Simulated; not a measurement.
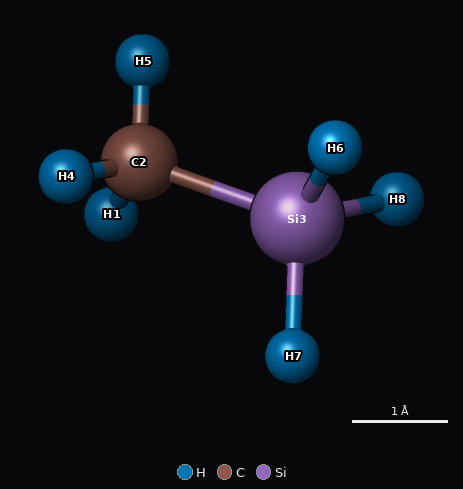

Figure 1. The input geometry (ball-and-stick view, seen at a tilt; atoms are numbered from 1 in the order of the input). Bond lengths as drawn: C–H 1.09 Å, C–Si 1.87 Å and H–Si 1.49 Å.

Single-point calculation of CH6Si

CH6Si, computed with RKS CAM-B3LYP-D4/def2-TZVPP.

The geometry comes from this level: PBE0-D4/def2-TZVP.

**The input**
```yaml
crystal:
  periodic: [false, false, false]
  atoms:
    - {symbol: H, position_ang: [0.275532, -0.611662, 0.872340]}
    - {symbol: C, position_ang: [0.496972, 0.351887, 1.336528]}
    - {symbol: Si, position_ang: [0.154657, 1.755991, 0.148796]}
    - {symbol: H, position_ang: [1.545764, 0.348798, 1.641430]}
    - {symbol: H, position_ang: [-0.117406, 0.445200, 2.234734]}
    - {symbol: H, position_ang: [0.457055, 3.067526, 0.783548]}
    - {symbol: H, position_ang: [0.992771, 1.627017, -1.074075]}
    - {symbol: H, position_ang: [-1.274685, 1.758381, -0.265279]}
basis:
  gaussian: {orbitals: def2-TZVPP}
hamiltonian: {xc: {name: CAM-B3LYP}, dispersion: d4}
```

Hardware: 8 threads of Arm Neoverse V1, 23 GiB of memory available, shared host.

Launched with:
```bash
dft run in.yaml --threads 8 --pin off --events-out ev --progress --plain --max-ram 19148MiB
```

**The program's output**
```
Functional definition: CAM-B3LYP
  name "CAM-B3LYP"
  cite "Yanai, Tew & Handy, Chem. Phys. Lett. 393, 51 (2004) doi:10.1016/j.cplett.2004.06.011"
  cite "Iikura, Tsuneda, Yanai & Hirao, J. Chem. Phys. 115, 3540 (2001) doi:10.1063/1.1383587"
  cite "Becke, Phys. Rev. A 38, 3098 (1988) doi:10.1103/PhysRevA.38.3098"
  cite "Lee, Yang & Parr, Phys. Rev. B 37, 785 (1988) doi:10.1103/PhysRevB.37.785"
  cite "Vosko, Wilk & Nusair, Can. J. Phys. 58, 1200 (1980) doi:10.1139/p80-159"
  parameter alpha = 0.19
  parameter beta = 0.46
  parameter omega = 0.33/bohr
  parameter ac = 0.81
  # Exact exchange under (alpha + beta erf(omega r))/r, Becke's under what is left of 1/r.
  exchange = (1 - alpha - beta)*b88_x + beta*b88_x_sr(omega) + alpha*exact_x + beta*exact_x_lr(omega)
  correlation = (1 - ac)*vwn5_c + ac*lyp_c
825 factors; their error is unknown
228 factors; integrals over basis functions are off by at most 1.5e-5 eV
mean field evaluation 1: about -9009.0536 eV, gradient 4.1e1 eV
mean field evaluation 2: about -9009.4384 eV, gradient 3.7e1 eV
mean field evaluation 4: about -9012.6954 eV, gradient 3.2e-1 eV
mean field evaluation 8: about -9012.6972 eV, gradient 1.0e-2 eV
mean field -9012.69720838 eV, -331.2105133822 hartree, gradient 3.6e-5 eV, S^2 0.000000; 0 other end points of the search recorded, 0 dependent functions left out
reference -9012.69732782 eV, -331.2105177718 hartree; 13, 13 occupied and 144, 144 virtual orbitals, 825 factors
Total energy: -9012.78136899 eV, -331.2136062277 hartree
```

**Key numbers**

| quantity | value |
| --- | --- |
| outcome | converged |
| total energy | −9012.7814 eV |
| mean-field energy | −9012.6973 eV |
| dispersion energy | −0.0840 eV |
| SCF solution under orbital rotations | stable |
| wall time | 0.6 s (CPU time 3.3 s) |
| peak memory | 0.55 GiB |
